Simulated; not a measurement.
## hypothetical GdPd2Pb2: which magnetic order is lowest

Aim: find out whether hypothetical GdPd2Pb2 carries moments, and which collinear order costs least.

Calculated with an electronic-structure code; PBE with U = 4.8 eV on Gd f; plane-wave spin-polarised DFT, collinear, default PAW files, relaxation of atoms and cell.

**1. Starting point**

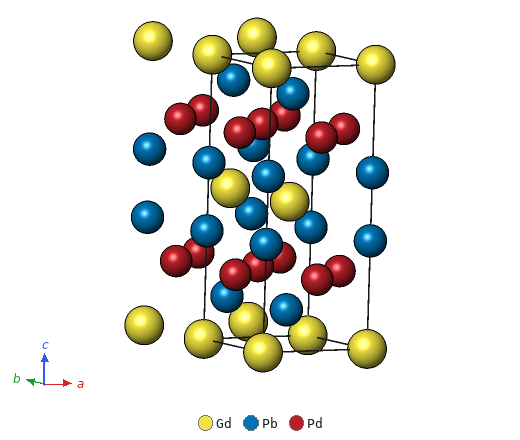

The cell as given, slightly off an axis (gadolinium yellow, lead blue, palladium red). 1×2×1 cells are drawn. This picture shows the conventional cell, with its axes. Some periodic images of atoms are drawn too.

**2. Coarse relaxation**

Cell and atoms are relaxed together, until forces and stress fall under their thresholds.

File input.yaml:

```yaml
crystal:
  lattice:
    - [-2.206154, 2.206154, 5.268614]
    - [2.206154, -2.206154, 5.268614]
    - [2.206154, 2.206154, -5.268614]
  atoms:
    - { symbol: Gd, position: [0.0, 0.0, 0.0], spin: 7.0 }
    - { symbol: Pb, position: [0.61991135, 0.61991135, 0.0] }
    - { symbol: Pb, position: [0.38008865, 0.38008865, 0.0] }
    - { symbol: Pd, position: [0.25, 0.75, 0.5] }
    - { symbol: Pd, position: [0.75, 0.25, 0.5] }
magnetization:
  spin_polarized: true
kpoints:
  mp_grid: { grid: [8, 8, 8] }
hamiltonian:
  xc: pbe
  hubbard: { sites: [{ species: Gd, l: f, u_eff: 4.8 }] }
scf:
  occupations: { method: fermi_dirac, width: 0.05 }
  lower_state_search: "off"
relax:
  adjacent_minimum: "off"
  f_tol: 0.05
  max_steps: 40
  cell: { stress_tol: 0.5 }
```

Started as:

```
$ dft run input.yaml --threads 2 --pin off --max-ram 5120MiB --backend cpu --events-out ev --progress --plain --runs-dir out
```

Numbers of over 12 decimals in the logs are rounded to 6 here.

Log:

```text
Gd: projections on atomic orbitals take those of the free atom [Kr 4d10] 4f7 5s2 5p6 5d1 6s2, of charge +0.00 (hamiltonian.pseudopotentials.projection_atoms); the dataset's partial waves leave at most 2.5e-4 of an orbital's norm unspanned inside its sphere
Pb: projections on atomic orbitals take those of the free atom [Xe 4f14] 5d10 6s2 6p2, of charge +0.00 (hamiltonian.pseudopotentials.projection_atoms); the dataset's partial waves leave at most 2.1e-5 of an orbital's norm unspanned inside its sphere
Pd: projections on atomic orbitals take those of the free atom [Ar 3d10] 4s2 4p6 4d10, of charge +0.00 (hamiltonian.pseudopotentials.projection_atoms); the dataset's partial waves leave at most 1.0e-5 of an orbital's norm unspanned inside its sphere
Engine: dft, aarch64-unknown-linux-gnu
Pseudopotentials: kind: paw
Pseudopotential: Gd, paw, valence charge 18, recommended cutoff 420 eV (normal), Gd.paw
Pseudopotential: Pb, paw, valence charge 14, recommended cutoff 420 eV (normal), Pb.paw
Pseudopotential: Pd, paw, valence charge 18, recommended cutoff 420 eV (normal), Pd.paw
Functional definition: PBE
  parameter kappa = 0.804
  parameter beta = 0.066725
  exchange = pbe_x(kappa = kappa, mu = beta*pi^2/3)
  correlation = pbe_c(beta = beta)
Crystal: 5 atoms, lattice volume = 102.572 Å³
Basis set: ecut = 420 eV, 1993 PW (Γ), exchange–correlation on 90×90×90 points (8 copies of the dense FFT grid, shifted against one another)
Bands: 54, of which v1, the nominal top of the filled ones, is band 41 counted from 1 (40 counted from 0)
Symmetry: 16 space group operations
Space group: I4/mmm (ITA 139), of the structure as read, at distance tolerance 4.7e-5 Å
Magnetic group: BNS 139.531 (UNI 1191), of the structure as read, at distance tolerance 4.7e-5 Å
k-points: 59 of 512
Non-local potential: Gd, projectors of the file, l = 0: 3, l = 1: 2, l = 2: 2, l = 3: 3
Non-local potential: Pb, projectors of the file, l = 0: 2, l = 1: 2, l = 2: 2, l = 3: 2
Non-local potential: Pd, projectors of the file, l = 0: 2, l = 1: 2, l = 2: 2, l = 3: 1
PAW form: soft (Blöchl's): semilocal exchange-correlation on the pseudo side does not see the compensation charge
PAW one-centre angular grid: Gd, 590 points (default); XC on 64 Gauss nodes
PAW one-centre angular grid: Pb, 590 points (default); XC on 64 Gauss nodes
PAW one-centre angular grid: Pd, 590 points (default); XC on 64 Gauss nodes
Initial density: superposition of atomic densities (chi_scale 0.1, normalization cell, long waves kept (reshape's long-wave potential 0.00 eV rms))
Starting moments: Σ|m| = 7 μB on 1 of 5 sites
Initial wavefunctions: pseudopotential atomic-orbital guess
Functional: x = pbe(κ = 0.804, μ = 0.219515), c = pbe(β = 0.066725)
SCF iter   1: F=—  HF=-47120.517837 eV  |F-HF|=—  |Δ(HF+E_count)|=         —  Δρ=5.07e-1 (↑2.57e-1 ↓5.07e-1)  dr2=1.01e3  dr2_m=2.43e1  M=1.492 μB ∫|m|=1.952 μB  β_m=0.30  ethr=3.10e-3  ⟨swp⟩=6.9  Hψ=25194  notcnv=0  defer=11
preconditioner: auto → Kerker (q_TF=auto, 2.628 Å⁻¹)  [metal: Δε(μ)=0.005 eV  Ē_g=12.871 eV  σ=0.050 eV  W_gap=0.02  n_scr=32 (ndim 8)  ℏωp=29.3 eV  f_vac=0.000  D(μ)=7.60/eV (n_scr^D=94)]
spin=Collinear: Kerker preconditioning applied to the charge; magnetization (m = ρ↑ − ρ↓) channel mixes plain (no charge-response kernel on spin).
SCF iter   2: F=—  HF=-47194.750742 eV  |F-HF|=—  |Δ(HF+E_count)|=    7.42e1  Δρ=4.99e-1 (↑4.99e-1 ↓2.95e-1)  dr2=6.82e2  dr2_m=1.16e1  M=1.101 μB ∫|m|=1.134 μB  β_m=0.30  ethr=3.10e-3  ⟨swp⟩=9.6  Hψ=22655  notcnv=0  defer=354
SCF iter   3: F=—  HF=-47089.111210 eV  |F-HF|=—  |Δ(HF+E_count)|=    1.06e2  Δρ=2.62e-1 (↑8.17e-2 ↓2.62e-1)  dr2=3.96e1  dr2_m=2.61e1  M=6.103 μB ∫|m|=6.246 μB  β_m=1.00  ethr=3.10e-3  ⟨swp⟩=5.1  Hψ=19249  notcnv=0  defer=335
[...]
SCF 1 converged in 15 iterations: F = -47090.957482 eV  dr2 = 7.13e-9
[...]
relax step   1: F+E_penalty+E_count = -47090.95748186 eV  Δ(F+E_penalty+E_count) = +0.000e0 eV  max|allowed force component| = 2.348e0 eV/Å  Δτ_max = 0.0000 Å  P = +20.773 GPa  Ω = 102.572 Å³  (15 SCF iters, dr2 threshold 1.00e-7 eV, accepted)
[...]
relax step   2: F+E_penalty+E_count = -47092.08730871 eV  Δ(F+E_penalty+E_count) = -1.130e0 eV  max|allowed force component| = 3.193e-1 eV/Å  Δτ_max = 0.0936 Å  P = +6.065 GPa  Ω = 114.979 Å³  energy of the carried Pulay correction = -3.477e-3 eV  (9 SCF iters, dr2 threshold 5.00e-7 eV, accepted)
[...]
relax step   4: F+E_penalty+E_count = -47092.22224241 eV  Δ(F+E_penalty+E_count) = -1.886e-2 eV  max|allowed force component| = 2.040e-1 eV/Å  Δτ_max = 0.0217 Å  P = +0.089 GPa  Ω = 122.389 Å³  energy of the carried Pulay correction = -5.371e-3 eV  (6 SCF iters, dr2 threshold 5.00e-7 eV, accepted)
[...]
relax step   6: F+E_penalty+E_count = -47092.23453809 eV  Δ(F+E_penalty+E_count) = -8.588e-3 eV  max|allowed force component| = 2.080e-2 eV/Å  Δτ_max = 0.0000 Å  P = +0.176 GPa  Ω = 122.723 Å³  stress off target by 2.98e-1 GPa  SCF on the basis re-selected at this cell (its energy is not comparable with the rows above)  (7 SCF iters)
basis re-selected at this cell: Δ(F+E_penalty+E_count) = -8.588e-3 eV, ΔP = +0.132 GPa vs the last step (what re-selecting the basis moved, of the pressure what is left beyond the Pulay correction that the steps carried, after the strain that the cell walked since its last selection, with what the two solves' SCF thresholds leave and, on support functions, any second-order correction that the steps lacked; it is no m [...]
SCF converged after 7 iterations
Magnetization: 7.4124 μB (44.7062 up, 37.2938 down)
Absolute magnetization: 7.4747 μB (∫|ρ↑−ρ↓|, with the PAW one-centre terms)
Spin contamination: 0.0317 ħ² per cell (⟨S²⟩ above its minimum at these occupations)
Per-site moments (μB) at R_I (Å): [(7.241528, 1.494794), (-0.00393916, 1.113479), (-0.00393916, 1.113479), (0.010990, 1.113479), (0.010990, 1.113479)]
Free energy (F): -47092.234538 eV
Harris-Foulkes:  -47092.234538 eV  (|F-HF|=3.86e-10)
Internal energy: -47092.211707 eV  (E = F + TS)
E sigma→0 (E₀):  -47092.223122 eV
Entropy (-TS):   -0.022831 eV (-4.566 meV/atom)
Fermi energy:    13.495899 eV
--- Per-component energies (eV) ---
  E_band       = -554.136968
  E_kinetic    = 2015.602021
  E_local      = -9200.016371  (includes V_loc(G=0)·N_el)
  E_nonlocal   = 1422.473372
  E_hartree    = 3806.685008
  E_xc         = -1010.029104
  E_vxc        = -939.112446  (∫ρ·V_xc dr)
  E_hubbard    = 0.051116  (on-site DFT+U / exact-exchange correction)
  E_vhub       = -16.740088  (the Hubbard potential's part of the band-sum identity)
  E_paw        = -34771.554888  (= ΣΔE_a)
  E_vpaw       = -1449.715787  (= ΣTr[D̂ρ^β])
  E_aug_tail   = 0.000494  (compensation charges beyond the density's cutoff)
  E_ewald      = -9355.423354
  E_smearing   = -0.022831  (= −TS)
  E_closure    = -0.000000  (closes the sum)
  Σ components = -47092.234538   (vs F -47092.234538, Δ=0.00e0)
--- Forces (eV/Å), atoms counted from 1 ---
  atom   1  Gd     0.00000000    -0.00000000    -0.00000000
  atom   2  Pb    -0.00000000    -0.00000000     0.02079912
  atom   3  Pb     0.00000000     0.00000000    -0.02079912
  atom   4  Pd    -0.00000000     0.00000000    -0.00000000
  atom   5  Pd     0.00000000     0.00000000     0.00000000
  max |Σ_I F_I| component: 5.20e-17 eV/Å
--- Stress (GPa, compression-positive) ---
        0.298421      -0.000000       0.000000
       -0.000000       0.298421      -0.000000
        0.000000      -0.000000      -0.067517
  P = ⅓ Tr σ = 0.1764 GPa (1.764 kbar)
Occupation matrices written to <dir>
--- Relaxed structure (5 steps of the walk, 5 accepted, 1 SCFs on fresh bases) ---
  F+E_penalty+E_count = -47092.23453809 eV   max|allowed force component| = 2.080e-2 eV/Å   (the final SCF, on the basis selected at the relaxed cell)
  cell:  # Å, volume = 122.7229 Å³
    - [-2.348042, 2.348042, 5.564856]
    - [2.348042, -2.348042, 5.564856]
    - [2.348042, 2.348042, -5.564856]
  atoms:
    - { symbol: Gd, position: [1.9755368026317448e-19, 1.9755368026317448e-19, 0] }
    - { symbol: Pb, position: [0.630357, 0.630357, 0] }
    - { symbol: Pb, position: [0.369643, 0.369643, 0] }
    - { symbol: Pd, position: [0.25, 0.750000, 0.500000] }
    - { symbol: Pd, position: [0.750000, 0.25, 0.500000] }
```

The job ended after 1.8 min (2 threads of Arm Neoverse V2, shared host; peak memory 1.1 GiB).

Relaxation path:

| step | energy less that of the first step (eV) | largest force component (eV/Å) | pressure (GPa) | volume (Å³) |
| --- | --- | --- | --- | --- |
| 1 | 0.0000 | 2.3481 | 20.77 | 102.57 |
| 2 | -1.1298 | 0.3193 | 6.07 | 114.98 |
| 3 | -1.2459 | 0.6095 | -0.28 | 122.59 |
| 4 | -1.2648 | 0.2040 | 0.09 | 122.39 |
| 5 | -1.2685 | 0.0206 | 0.04 | 122.72 |
| 6* | -1.2771 | 0.0208 | 0.18 | 122.72 |

Relaxation steps marked * repeat the geometry before them on a plane-wave basis chosen anew for their cell, so energy and pressure can jump there.

Forces are held to the 16 operations that the run works with; a distortion that breaks them can't arise in this run.

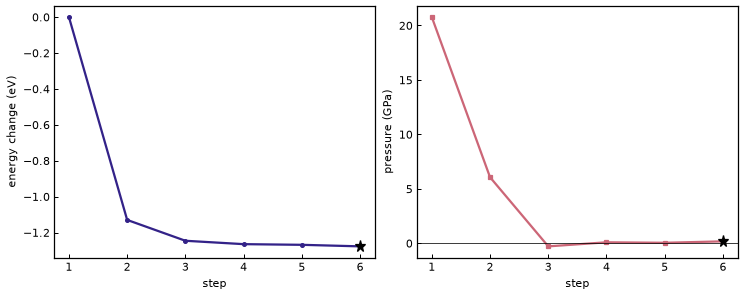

Energy and pressure along the relaxation. Stars mark steps on a basis chosen anew.

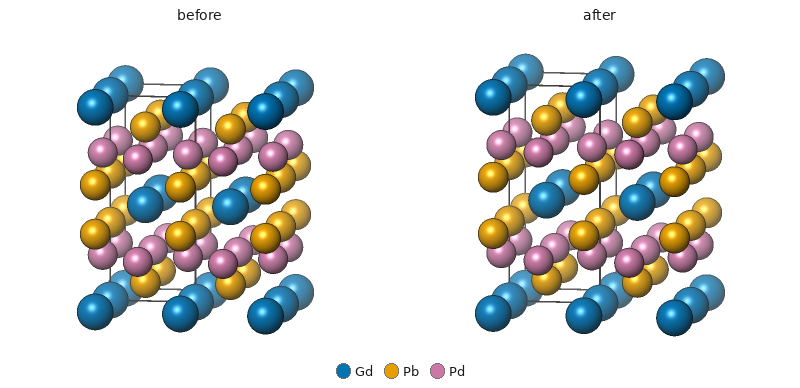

Before and after, at one scale.

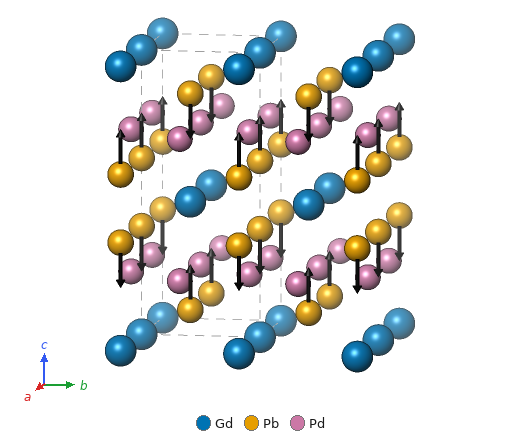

Displacements in the relaxation, exaggerated, measured against the changing cell; the longest in the cell stands for 0.12 Å. 2×2×1 conventional cells are drawn. Some periodic images of atoms are drawn too.

| conventional cell, symmetrised | before | after | change |
| --- | --- | --- | --- |
| a (Å) | 4.412 | 4.696 | +6.4 % |
| b (Å) | 4.412 | 4.696 | +6.4 % |
| c (Å) | 10.537 | 11.130 | +5.6 % |
| volume (Å³/atom) | 20.51 | 24.54 | +19.6 % |

The atoms that moved most (Å, as changes of fractional coordinates times the final cell):

| atom | dx | dy | dz | length |
| --- | --- | --- | --- | --- |
| Pb2 | 0.000 | 0.000 | 0.116 | 0.116 |
| Pb3 | 0.000 | 0.000 | -0.116 | 0.116 |

The relaxed structure:

```xyz
5
Lattice="-2.3480 2.3480 5.5649 2.3480 -2.3480 5.5649 2.3480 2.3480 -5.5649" Properties=species:S:1:pos:R:3 pbc="T T T"
Gd    0.0000    0.0000    0.0000
Pb    0.0000    0.0000    7.0157
Pb    0.0000    0.0000    4.1140
Pd    2.3480    0.0000    2.7824
Pd    0.0000    2.3480    2.7824
```

The relaxation ends with a largest force component of 0.021 eV/Å and a pressure of 0.18 GPa.

**3. Relaxing the structure**

This relaxation starts from the cell in which the run before ended, with a plane-wave basis chosen for that cell.

input.yaml, the sections that differ from step 2:

```yaml
crystal:
  lattice:
    - [-2.34804199, 2.34804199, 5.56485574]
    - [2.34804199, -2.34804199, 5.56485574]
    - [2.34804199, 2.34804199, -5.56485574]
  atoms:
    - { symbol: Gd, position: [0.0, 0.0, 0.0], spin: 7.0 }
    - { symbol: Pb, position: [0.63035653, 0.63035653, 0.0] }
    - { symbol: Pb, position: [0.36964347, 0.36964347, 0.0] }
    - { symbol: Pd, position: [0.25, 0.75, 0.5] }
    - { symbol: Pd, position: [0.75, 0.25, 0.5] }
kpoints:
  mp_grid: { grid: [12, 12, 12] }
relax:
  adjacent_minimum: "off"
  f_tol: 0.01
  max_steps: 60
  cell: {}
# magnetization, hamiltonian, scf: as in step 2
```

Log:

```text
[...]
Crystal: 5 atoms, lattice volume = 122.723 Å³
Basis set: ecut = 420 eV, 2403 PW (Γ), exchange–correlation on 90×90×90 points (8 copies of the dense FFT grid, shifted against one another)
Bands: 54, of which v1, the nominal top of the filled ones, is band 41 counted from 1 (40 counted from 0)
Symmetry: 16 space group operations
[...]
k-points: 163 of 1728
[...]
Starting moments: Σ|m| = 7 μB on 1 of 5 sites
[...]
SCF iter   1: F=—  HF=-47124.738939 eV  |F-HF|=—  |Δ(HF+E_count)|=         —  Δρ=4.71e-1 (↑2.48e-1 ↓4.71e-1)  dr2=1.14e3  dr2_m=2.38e1  M=2.040 μB ∫|m|=2.701 μB  β_m=0.30  ethr=3.10e-3  ⟨swp⟩=6.9  Hψ=66787  notcnv=0  defer=7
[...]
SCF iter  15: F=-47092.234941 eV  HF=-47092.234941 eV  |F-HF|=7.17e-9  |Δ(HF+E_count)|=   2.56e-8  Δρ=1.76e-6 (↑1.76e-6 ↓1.66e-6)  dr2=1.95e-8  dr2_m=1.06e-9  M=7.384 μB ∫|m|=7.455 μB  ethr=1.22e-10  ⟨swp⟩=4.1  Hψ=57937  notcnv=0
SCF 1 converged in 15 iterations: F = -47092.234941 eV  dr2 = 1.95e-8
[...]
relax step   1: F+E_penalty+E_count = -47092.23494134 eV  Δ(F+E_penalty+E_count) = +0.000e0 eV  max|allowed force component| = 1.504e-2 eV/Å  Δτ_max = 0.0000 Å  P = +0.158 GPa  Ω = 122.723 Å³  (15 SCF iters, dr2 threshold 1.00e-7 eV, accepted)
[...]
relax step   2: F+E_penalty+E_count = -47092.23610705 eV  Δ(F+E_penalty+E_count) = -1.166e-3 eV  max|allowed force component| = 1.235e-2 eV/Å  Δτ_max = 0.0063 Å  P = -0.138 GPa  Ω = 123.284 Å³  energy of the carried Pulay correction = -1.292e-4 eV  (7 SCF iters, dr2 threshold 1.95e-7 eV, accepted)
[...]
relax step   4: F+E_penalty+E_count = -47092.23827758 eV  Δ(F+E_penalty+E_count) = -1.583e-4 eV  max|allowed force component| = 8.580e-2 eV/Å  Δτ_max = 0.0225 Å  P = +0.015 GPa  Ω = 123.508 Å³  energy of the carried Pulay correction = -1.808e-4 eV  (7 SCF iters, dr2 threshold 1.44e-7 eV, accepted)
[...]
relax step   6: F+E_penalty+E_count = -47092.23902995 eV  Δ(F+E_penalty+E_count) = -1.403e-4 eV  max|allowed force component| = 7.357e-3 eV/Å  Δτ_max = 0.0000 Å  P = +0.003 GPa  Ω = 123.365 Å³  stress off target by 3.34e-2 GPa  SCF on the basis re-selected at this cell (its energy is not comparable with the rows above)  (7 SCF iters)
[...]
SCF converged after 7 iterations
Magnetization: 7.3612 μB (44.6806 up, 37.3194 down)
Absolute magnetization: 7.4382 μB (∫|ρ↑−ρ↓|, with the PAW one-centre terms)
[...]
Per-site moments (μB) at R_I (Å): [(7.225393, 1.491284), (-0.00494363, 1.113354), (-0.00494363, 1.113354), (0.00156878, 1.113354), (0.00156878, 1.113354)]
Free energy (F): -47092.239030 eV
[...]
Internal energy: -47092.216237 eV  (E = F + TS)
E sigma→0 (E₀):  -47092.227634 eV
Entropy (-TS):   -0.022793 eV (-4.559 meV/atom)
Fermi energy:    13.426388 eV
[...]
--- Forces (eV/Å), atoms counted from 1 ---
  atom   1  Gd    -0.00000000     0.00000000     0.00000000
  atom   2  Pb    -0.00000000     0.00000000     0.00735706
  atom   3  Pb     0.00000000     0.00000000    -0.00735706
  atom   4  Pd    -0.00000000     0.00000000    -0.00000000
  atom   5  Pd     0.00000000     0.00000000     0.00000000
  max |Σ_I F_I| component: 2.08e-17 eV/Å
--- Stress (GPa, compression-positive) ---
       -0.011476      -0.000000       0.000000
       -0.000000      -0.011476      -0.000000
        0.000000      -0.000000       0.033414
  P = ⅓ Tr σ = 0.0035 GPa (0.035 kbar)
Occupation matrices written to <dir>
--- Relaxed structure (5 steps of the walk, 5 accepted, 1 SCFs on fresh bases) ---
[...]
cell:  # Å, volume = 123.3651 Å³
    - [-2.380759, 2.380759, 5.441289]
    - [2.380759, -2.380759, 5.441289]
    - [2.380759, 2.380759, -5.441289]
  atoms:
    - { symbol: Gd, position: [1.0910493370523248e-19, 1.0910493370523243e-19, 0] }
    - { symbol: Pb, position: [0.633159, 0.633159, 0] }
    - { symbol: Pb, position: [0.366841, 0.366841, 0] }
    - { symbol: Pd, position: [0.250000, 0.750000, 0.500000] }
    - { symbol: Pd, position: [0.750000, 0.250000, 0.500000] }
```

Run time: 5.2 min. Hardware: 2 threads; peak memory 2.1 GiB.

The steps of the relaxation:

| step | energy less that of the first step (eV) | largest force component (eV/Å) | pressure (GPa) | volume (Å³) |
| --- | --- | --- | --- | --- |
| 1 | 0.0000 | 0.0150 | 0.16 | 122.72 |
| 2 | -0.0012 | 0.0124 | -0.14 | 123.28 |
| 3 | -0.0032 | 0.0480 | -0.20 | 123.52 |
| 4 | -0.0033 | 0.0858 | 0.02 | 123.51 |
| 5 | -0.0039 | 0.0072 | 0.00 | 123.37 |
| 6* | -0.0041 | 0.0074 | 0.00 | 123.37 |

Relaxation steps marked * repeat the geometry before them on a plane-wave basis chosen anew for their cell, so energy and pressure can jump there.

The run keeps the 16 symmetry operations that it works with, so distortions that break them were not tested.

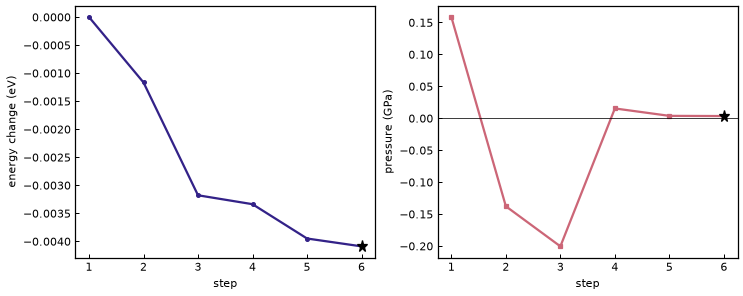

Energy and pressure along the relaxation. Stars mark steps on a basis chosen anew.

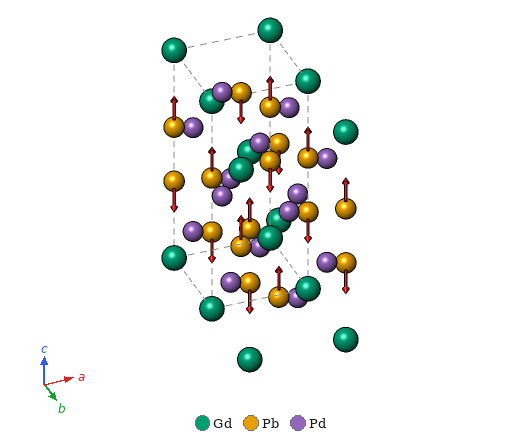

Displacements in the relaxation, exaggerated, measured against the changing cell; the longest in the cell stands for 0.03 Å. 1×2×1 conventional cells are drawn. Some periodic images of atoms are drawn too.

| conventional cell, symmetrised | before | after | change |
| --- | --- | --- | --- |
| a (Å) | 4.696 | 4.762 | +1.4 % |
| b (Å) | 4.696 | 4.762 | +1.4 % |
| c (Å) | 11.130 | 10.883 | -2.2 % |
| volume (Å³/atom) | 24.54 | 24.67 | +0.5 % |

The atoms that moved most (Å, as changes of fractional coordinates times the final cell):

| atom | dx | dy | dz | length |
| --- | --- | --- | --- | --- |
| Pb3 | 0.000 | 0.000 | -0.030 | 0.030 |
| Pb2 | 0.000 | 0.000 | 0.030 | 0.030 |

The relaxation ends with a largest force component of 0.0074 eV/Å and a pressure of 0.00 GPa.

(Continued in part 2 of 2.)

[Logs and program files are shortened in this print: banners, set-up blocks, solver, clock and traceback lines can be left out without a mark of their own.]

[Logs are printed without paths, hosts, clocks, repeated set-up lines and the standing remarks that a program may print on its own settings, such as how far it seeks lower states.]

[Hosts, paths, dates, database ids (printed as entryN), source tags and the programs' standing remarks are cut or masked in the printed files.]

[Where a cell is said to come from a database of computed structures, the database is the Materials Project.]
